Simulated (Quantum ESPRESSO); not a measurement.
## Monolayer HfNCl, strain +1 %: surface electronic structure

Wanted: the bands by layer, the work function or ionisation potential, and valence spectra of monolayer HfNCl, strain +1 %. Spin–orbit coupling is left out of the bands unless a step names it.

Main program and level: Quantum ESPRESSO 7.5; DFT, PBEsol, plane waves, ultrasoft GBRV pseudopotentials, scalar-relativistic.

## 1. The starting structure

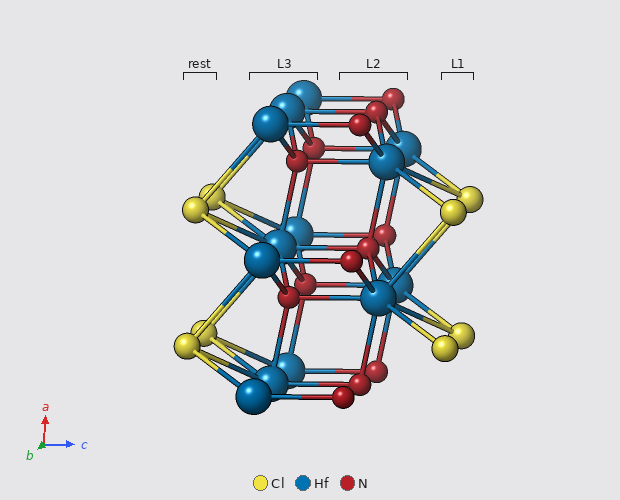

The starting structure, seen from the side, with the c axis across the page (chlorine yellow, hafnium blue, nitrogen red). 2×2×1 cells are drawn. Some periodic images of atoms are drawn too.

The cell holds 6 atoms: 2 Cl, 2 Hf and 2 N. Cell: a = 3.600 Å, b = 3.600 Å, c = 21.205 Å, α = 90.0°, β = 90.0°, γ = 120.0°. It derives from HfNCl. How the cell was made: sheets cut from a layered crystal; 1 sheet; biaxial strain (%): 1. Regions: L1, 1 atom (1 Cl); L2, 2 atoms (1 N and 1 Hf); L3, 2 atoms (1 Hf and 1 N); rest, 1 atom (1 Cl). Vacuum lies along c.

Structure file:

```cif
data_structure
_symmetry_space_group_name_H-M 'P 1'
_symmetry_Int_Tables_number 1
_cell_length_a 3.6002
_cell_length_b 3.6002
_cell_length_c 21.2052
_cell_angle_alpha 90.000
_cell_angle_beta 90.000
_cell_angle_gamma 120.000
_cell_volume 238.03
loop_
_atom_site_label
_atom_site_type_symbol
_atom_site_fract_x
_atom_site_fract_y
_atom_site_fract_z
_atom_site_occupancy
Cl1 Cl 0.33333 0.66667 0.64631 1
Hf2 Hf 0.66667 0.33333 0.56121 1
N3 N 0.00000 0.00000 0.54027 1
N4 N 0.66667 0.33333 0.45973 1
Hf5 Hf 0.00000 0.00000 0.43879 1
Cl6 Cl 0.33333 0.66667 0.35369 1
```

## 2. Relaxation

The cut or typed positions aren't at rest, and spectra shift with geometry, so the relaxation comes first. A dispersion term is on.

Input file relax.in:

```
&control
  calculation = 'relax'
  prefix = 'pes'
  outdir = './tmp'
  pseudo_dir = './pp'
  tprnfor = .true.
  nstep = 45
  forc_conv_thr = 0.00117
/
&system
  ibrav = 0
  nat = 6
  ntyp = 3
  ecutwfc = 40.0
  ecutrho = 200.0
  occupations = 'smearing'
  nbnd = 32
  smearing = 'fd'
  degauss = 0.00147
  vdw_corr = 'dft-d3'
  dftd3_version = 4
/
&electrons
  conv_thr = 3.6e-08
  mixing_beta = 0.3
  electron_maxstep = 120
  mixing_mode = 'local-TF'
/
&ions
/
ATOMIC_SPECIES
Cl 35.4500 cl_pbesol_v1.4.uspp.F.UPF
Hf 178.4900 hf_pbesol_v1.uspp.F.UPF
N 14.0070 n_pbesol_v1.2.uspp.F.UPF
CELL_PARAMETERS angstrom
 3.600232766 0.000000000 0.000000000
 -1.800116382 3.117893034 0.000000000
 0.000000000 0.000000000 21.205206775
ATOMIC_POSITIONS crystal
Cl 0.333333333 0.666666667 0.646313281
Hf 0.666666667 0.333333333 0.561207377
N 0.000000000 0.000000000 0.540272788
N 0.666666667 0.333333333 0.459727212
Hf 0.000000000 0.000000000 0.438792623
Cl 0.333333333 0.666666667 0.353686719
K_POINTS automatic
6 6 1 0 0 0
```

Command:

```bash
> OMP_NUM_THREADS=1 mpirun -n 4 pw.x -nk 4 -in relax.in > relax.out
```

Log:

```text
Program PWSCF v.7.5 starts

     This program is part of the open-source Quantum ESPRESSO suite
     for quantum simulation of materials; please cite
         "P. Giannozzi et al., J. Phys.:Condens. Matter 21 395502 (2009);
         "P. Giannozzi et al., J. Phys.:Condens. Matter 29 465901 (2017);
         "P. Giannozzi et al., J. Chem. Phys. 152 154105 (2020);
          URL
     in publications or presentations arising from this work. More details at

     Parallel version (MPI & OpenMP), running on       4 processor cores
     Number of MPI processes:                 4
     Threads/MPI process:                     1

     MPI processes distributed on     1 nodes
     61685 MiB available memory on the printing compute node when the environment starts

     Current dimensions of program PWSCF are:
     Max number of different atomic species (ntypx) = 10
     Max number of k-points (npk) =  40000
     Max angular momentum in pseudopotentials (lmaxx) =  4
     Message from routine setup:
     using ibrav=0 with symmetry is DISCOURAGED, use correct ibrav instead

     K-points division:     npool     =       4
     Subspace diagonalization in iterative solution of the eigenvalue problem:
     a serial algorithm will be used

     G-vector sticks info
     --------------------
     sticks:   dense  smooth     PW     G-vecs:    dense   smooth      PW
     Sum         649     511    151                76813    54995    9047

     Using Slab Decomposition

     bravais-lattice index     =            0
     lattice parameter (alat)  =       6.8035  a.u.
     unit-cell volume          =    1606.3157 (a.u.)^3
     number of atoms/cell      =            6
     number of atomic types    =            3
     number of electrons       =        48.00
     number of Kohn-Sham states=           32
     kinetic-energy cutoff     =      40.0000  Ry
     charge density cutoff     =     200.0000  Ry
     scf convergence threshold =      3.6E-08
     mixing beta               =       0.3000
     number of iterations used =            8  local-TF  mixing
     energy convergence thresh.=      1.0E-04
     force convergence thresh. =      1.2E-03
     Exchange-correlation= SLA  PW   PSX  PSC
                           (   1   4  10   8   0   0   0)
     nstep                     =           45

     celldm(1)=   6.803454  celldm(2)=   0.000000  celldm(3)=   0.000000
     celldm(4)=   0.000000  celldm(5)=   0.000000  celldm(6)=   0.000000

     crystal axes: (cart. coord. in units of alat)
               a(1) = (   1.000000   0.000000   0.000000 )
               a(2) = (  -0.500000   0.866025   0.000000 )
               a(3) = (   0.000000   0.000000   5.889954 )

     reciprocal axes: (cart. coord. in units 2 pi/alat)
               b(1) = (  1.000000  0.577350 -0.000000 )
               b(2) = (  0.000000  1.154701  0.000000 )
               b(3) = (  0.000000 -0.000000  0.169781 )

     PseudoPot. # 1 for Cl read from file:
     ./pp/cl_pbesol_v1.4.uspp.F.UPF
     Pseudo is Ultrasoft + core correction, Zval =  7.0
     Generated by new atomic code, or converted to UPF format
     Using radial grid of  909 points,  6 beta functions with:
                l(1) =   0
                l(2) =   0
                l(3) =   1
                l(4) =   1
                l(5) =   2
                l(6) =   2
     Q(r) pseudized with  8 coefficients,  rinner =    1.300   1.300   1.300
                                                       1.300   1.300

     PseudoPot. # 2 for Hf read from file:
     ./pp/hf_pbesol_v1.uspp.F.UPF
     Pseudo is Ultrasoft + core correction, Zval = 12.0
     Generated by new atomic code, or converted to UPF format
     Using radial grid of  921 points,  8 beta functions with:
                l(1) =   0
                l(2) =   0
                l(3) =   0
                l(4) =   1
                l(5) =   1
                l(6) =   2
                l(7) =   2
                l(8) =   3
     Q(r) pseudized with  6 coefficients,  rinner =    1.200   1.200   1.200
                                                       1.200   1.200   1.200
                                                       1.200

     PseudoPot. # 3 for N  read from file:
     ./pp/n_pbesol_v1.2.uspp.F.UPF
     Pseudo is Ultrasoft + core correction, Zval =  5.0
     Generated by new atomic code, or converted to UPF format
     Using radial grid of  729 points,  4 beta functions with:
                l(1) =   0
                l(2) =   0
                l(3) =   1
                l(4) =   1
     Q(r) pseudized with  8 coefficients,  rinner =    0.900   0.900   0.900

     atomic species   valence    mass     pseudopotential
     Cl                7.00    35.45000     Cl( 1.00)
     Hf               12.00   178.49000     Hf( 1.00)
     N                 5.00    14.00700     N ( 1.00)

     12 Sym. Ops., with inversion, found ( 6 have fractional translation)

   Cartesian axes

     site n.     atom                  positions (alat units)
         1        Cl     tau(   1) = (  -0.0000000   0.5773503   3.8067557  )
         2        Hf     tau(   2) = (   0.5000000   0.2886751   3.3054859  )
         3        N      tau(   3) = (   0.0000000   0.0000000   3.1821821  )
         4        N      tau(   4) = (   0.5000000   0.2886751   2.7077723  )
         5        Hf     tau(   5) = (   0.0000000   0.0000000   2.5844685  )
         6        Cl     tau(   6) = (  -0.0000000   0.5773503   2.0831986  )

     --------------------------------------------
     DFT-D3 Dispersion Correction (3-body terms):
     --------------------------------------------
       Reference C6 values for interpolation:

         atom   Coordination number   C6
         N          0.000            50.54
         N          0.994            44.25
         N          2.014            39.35
         N          2.990            31.16
         Cl         0.000           184.69
         Cl         0.997           180.80
         Hf         0.000          2882.48
         Hf         1.925          1560.77
         Hf         3.884           841.95

       Values used:

         atom   Coordination number  R0_AB[au]  C6      C8
         Cl         2.899            2.933    180.80   7543.49
         Hf        12.690            4.011    841.95 170130.07
         N          4.091            2.478     31.16    687.49
         N          4.091            2.478     31.16    687.49
         Hf        12.690            4.011    841.95 170130.07
         Cl         2.899            2.933    180.80   7543.49

         Molecular C6 ( Ry / a.u.^6 ) =      9120.54

[...]
Gradient error          =      1.3E-03 Ry/Bohr

     number of scf cycles    =   7
     number of bfgs steps    =   6

     energy             old  =    -424.6005776058 Ry
     energy             new  =    -424.6005910328 Ry

     CASE: energy            _new < energy            _old

     new trust radius        =       0.0018687521 bohr
     new conv_thr            =       0.0000000004 Ry

ATOMIC_POSITIONS (crystal)
[...]
Hf               0.0000000000       -0.0000000000        0.4400519789
Cl               0.3333333330        0.6666666670        0.3569644247

     XML data file
     NEW-OLD atomic charge density approx. for the potential

     Check: negative core charge=   -0.000016

[...]
per-process dynamical memory:    97.6 Mb

     Self-consistent Calculation

[...]
Threshold (ethr) on eigenvalues was too large:
     Diagonalizing with lowered threshold

[...]
total energy              =    -424.60059611 Ry
[...]
iteration #  4     ecut=    40.00 Ry     beta= 0.30
     Davidson diagonalization with overlap
     ethr =  3.52E-10,  avg # of iterations =  2.0

[...]
total cpu time spent up to now is      229.6 secs

     total energy              =    -424.60059612 Ry
     estimated scf accuracy    <       0.00000011 Ry

     iteration #  5     ecut=    40.00 Ry     beta= 0.30
     Davidson diagonalization with overlap
     ethr =  2.37E-10,  avg # of iterations =  1.0

     negative rho (up, down):  2.615E-01 0.000E+00

     total cpu time spent up to now is      231.4 secs

     total energy              =    -424.60059610 Ry
     estimated scf accuracy    <       0.00000005 Ry

     iteration #  6     ecut=    40.00 Ry     beta= 0.30
     Davidson diagonalization with overlap
     ethr =  1.13E-10,  avg # of iterations =  3.6

     negative rho (up, down):  2.615E-01 0.000E+00

     total cpu time spent up to now is      233.4 secs

     total energy              =    -424.60059611 Ry
     estimated scf accuracy    <       0.00000005 Ry

     iteration #  7     ecut=    40.00 Ry     beta= 0.30
     Davidson diagonalization with overlap
     ethr =  1.00E-10,  avg # of iterations =  2.0

     negative rho (up, down):  2.615E-01 0.000E+00

     total cpu time spent up to now is      235.3 secs

     total energy              =    -424.60059611 Ry
     estimated scf accuracy    <          2.7E-09 Ry

     iteration #  8     ecut=    40.00 Ry     beta= 0.30
     Davidson diagonalization with overlap
     ethr =  5.57E-12,  avg # of iterations =  4.0

     negative rho (up, down):  2.615E-01 0.000E+00

     total cpu time spent up to now is      238.1 secs

     total energy              =    -424.60059611 Ry
     estimated scf accuracy    <          1.2E-09 Ry

     iteration #  9     ecut=    40.00 Ry     beta= 0.30
     Davidson diagonalization with overlap
     ethr =  2.40E-12,  avg # of iterations =  2.9

     negative rho (up, down):  2.615E-01 0.000E+00

     total cpu time spent up to now is      240.1 secs

     total energy              =    -424.60059611 Ry
     estimated scf accuracy    <          6.4E-10 Ry

     iteration # 10     ecut=    40.00 Ry     beta= 0.30
     Davidson diagonalization with overlap
     ethr =  1.34E-12,  avg # of iterations =  2.0

     negative rho (up, down):  2.615E-01 0.000E+00

     total cpu time spent up to now is      242.0 secs

     total energy              =    -424.60059611 Ry
     estimated scf accuracy    <          4.5E-10 Ry

     iteration # 11     ecut=    40.00 Ry     beta= 0.30
     Davidson diagonalization with overlap
     ethr =  9.28E-13,  avg # of iterations =  1.0

     negative rho (up, down):  2.615E-01 0.000E+00

     total cpu time spent up to now is      243.3 secs

     End of self-consistent calculation

          k = 0.0000 0.0000 0.0000 (  6813 PWs)   bands (ev):

[...]
k = 0.0000 0.1925 0.0000 (  6826 PWs)   bands (ev):

[...]
k = 0.0000 0.3849 0.0000 (  6884 PWs)   bands (ev):

[...]
k = 0.0000-0.5774 0.0000 (  6890 PWs)   bands (ev):

[...]
k = 0.1667 0.2887 0.0000 (  6855 PWs)   bands (ev):

[...]
k = 0.1667 0.4811 0.0000 (  6872 PWs)   bands (ev):

   -61.0908 -61.0832 -30.0765 -30.0518 -29.8860 -29.7954 -29.7587 -29.7236
   -14.5668 -14.5552 -12.8352 -12.4380  -5.2955  -4.2873  -4.1763  -3.9640
    -3.5241  -3.4444  -3.0918  -2.4929  -2.0601  -1.7976  -1.0713  -0.6549
     2.6708   3.9556   4.7347   5.0446   5.3669   5.7170   6.2095   6.5873

          k = 0.3333 0.5774 0.0000 (  6885 PWs)   bands (ev):

   -61.0859 -61.0859 -30.0526 -30.0526 -29.9474 -29.8194 -29.7486 -29.7486
   -14.4984 -14.4958 -12.5389 -12.5389  -4.7877  -4.7877  -4.0221  -3.8856
    -3.8856  -3.3465  -3.2672  -2.4531  -2.4531  -1.5311  -1.5311  -0.3166
     2.0401   3.4116   5.2301   5.2301   5.5952   5.9750   6.5469   6.5469

     the Fermi energy is     0.4035 ev

!    total energy              =    -424.60059611 Ry
     estimated scf accuracy    <          3.5E-10 Ry
     smearing contrib. (-TS)   =       0.00000000 Ry
     internal energy E=F+TS    =    -424.60059611 Ry

     The total energy is F=E-TS. E is the sum of the following terms:
     one-electron contribution =   -2276.42786320 Ry
     hartree contribution      =    1142.97174534 Ry
     xc contribution           =    -180.20425289 Ry
     ewald contribution        =     889.14226249 Ry
     DFT-D3 Dispersion         =      -0.08248785 Ry

     convergence has been achieved in  11 iterations

     negative rho (up, down):  2.615E-01 0.000E+00

     Forces acting on atoms (cartesian axes, Ry/au):

     atom    1 type  1   force =     0.00000000    0.00000000    0.00012027
     atom    2 type  2   force =     0.00000000    0.00000000    0.00009149
     atom    3 type  3   force =     0.00000000   -0.00000000   -0.00033134
     atom    4 type  3   force =     0.00000000    0.00000000    0.00033134
     atom    5 type  2   force =    -0.00000000   -0.00000000   -0.00009149
     atom    6 type  1   force =     0.00000000    0.00000000   -0.00012027

     Total force =     0.000515     Total SCF correction =     0.000043
     Energy error            =      5.1E-06 Ry
     Gradient error          =      3.3E-04 Ry/Bohr

     bfgs converged in   8 scf cycles and   7 bfgs steps
     (criteria: energy <  1.0E-04 Ry, force <  1.2E-03 Ry/Bohr)

     End of BFGS Geometry Optimization

     Final energy             =    -424.6005961135 Ry

     File ./tmp/pes.bfgs deleted, as requested
Begin final coordinates

ATOMIC_POSITIONS (crystal)
Cl               0.3333333330        0.6666666670        0.6430355753
Hf               0.6666666670        0.3333333330        0.5599480211
N               -0.0000000000       -0.0000000000        0.5400570769
N                0.6666666670        0.3333333330        0.4599429231
Hf               0.0000000000       -0.0000000000        0.4400519789
Cl               0.3333333330        0.6666666670        0.3569644247
End final coordinates

     XML data file, charge density, pseudopotentials, collected wavefunctions

     Called by init_run:

     Called by electrons:

     Called by c_bands:

     Called by *egterg:

     Called by h_psi:
                                        0.00s GPU  (     836 calls)

     General routines

     Parallel routines

=------------------------------------------------------------------------------=
   JOB DONE.
=------------------------------------------------------------------------------=
Note: The following floating-point exceptions are signalling: IEEE_UNDERFLOW_FLAG IEEE_DENORMAL
Note: The following floating-point exceptions are signalling: IEEE_UNDERFLOW_FLAG IEEE_DENORMAL
Note: The following floating-point exceptions are signalling: IEEE_UNDERFLOW_FLAG IEEE_DENORMAL
Note: The following floating-point exceptions are signalling: IEEE_UNDERFLOW_FLAG IEEE_DENORMAL
```

Run time: 4.1 min. Hardware: 4 MPI ranks of Intel Xeon at 2.70GHz, shared host.

Relaxation path:

```csv
step,energy less that of the first step (eV),largest force (eV/Å)
1,0.0000,0.3221
2,-0.0064,0.3081
3,-0.0117,0.2819
4,-0.0180,0.2353
5,-0.0247,0.1572
6,-0.0290,0.0568
7,-0.0292,0.0328
8,-0.0292,0.0085
```

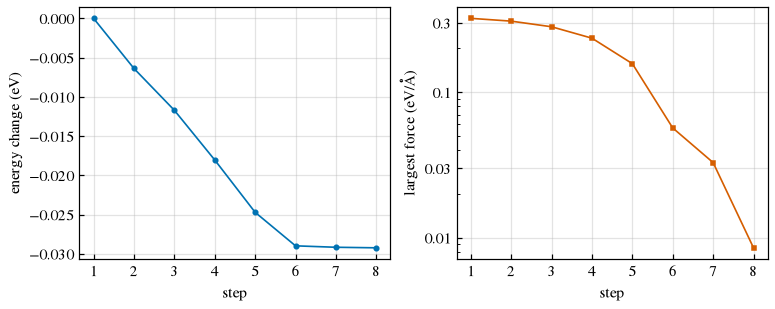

Energy and largest force along the relaxation.

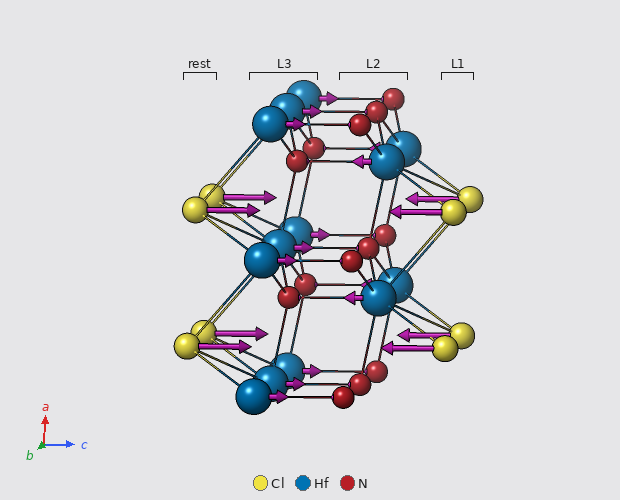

Displacements in the relaxation, exaggerated; the longest in the cell stands for 0.07 Å. 2×2×1 cells are drawn. Some periodic images of atoms are drawn too.

The atoms that moved most (Å):

```csv
atom,dx,dy,dz,length
Cl6,0.000,0.000,0.070,0.070
Cl1,0.000,0.000,-0.070,0.070
Hf2,0.000,0.000,-0.027,0.027
Hf5,0.000,0.000,0.027,0.027
```

The relaxed structure:

```cif
data_structure
_symmetry_space_group_name_H-M 'P 1'
_symmetry_Int_Tables_number 1
_cell_length_a 3.6002
_cell_length_b 3.6002
_cell_length_c 21.2052
_cell_angle_alpha 90.000
_cell_angle_beta 90.000
_cell_angle_gamma 120.000
_cell_volume 238.03
loop_
_atom_site_label
_atom_site_type_symbol
_atom_site_fract_x
_atom_site_fract_y
_atom_site_fract_z
_atom_site_occupancy
Cl1 Cl 0.33333 0.66667 0.64304 1
Hf2 Hf 0.66667 0.33333 0.55995 1
N3 N 0.00000 0.00000 0.54006 1
N4 N 0.66667 0.33333 0.45994 1
Hf5 Hf 0.00000 0.00000 0.44005 1
Cl6 Cl 0.33333 0.66667 0.35696 1
```

A gap read on the k-mesh alone can miss the band edges.

This step gave:

* free energy: -5776.9854 eV
* Fermi energy: 0.4035 eV
* gap on the k-mesh: 2.357 eV

The relaxation ends 4.9 meV an atom lower, with a largest force of 0.0085 eV/Å.

[end of part 1 of 3]

[Logs are printed without paths, hosts, clocks, repeated set-up lines and the standing remarks that a program may print on its own settings, such as how far it seeks lower states.]

[Hosts, paths, dates, database ids (printed as entryN), source tags and the programs' standing remarks are cut or masked in the printed files.]

[Maps of the electrostatic potential energy from the unnamed code leave out the sawtooth potential of an applied field or a dipole correction, so their vacuum need not be flat; work functions include it.]
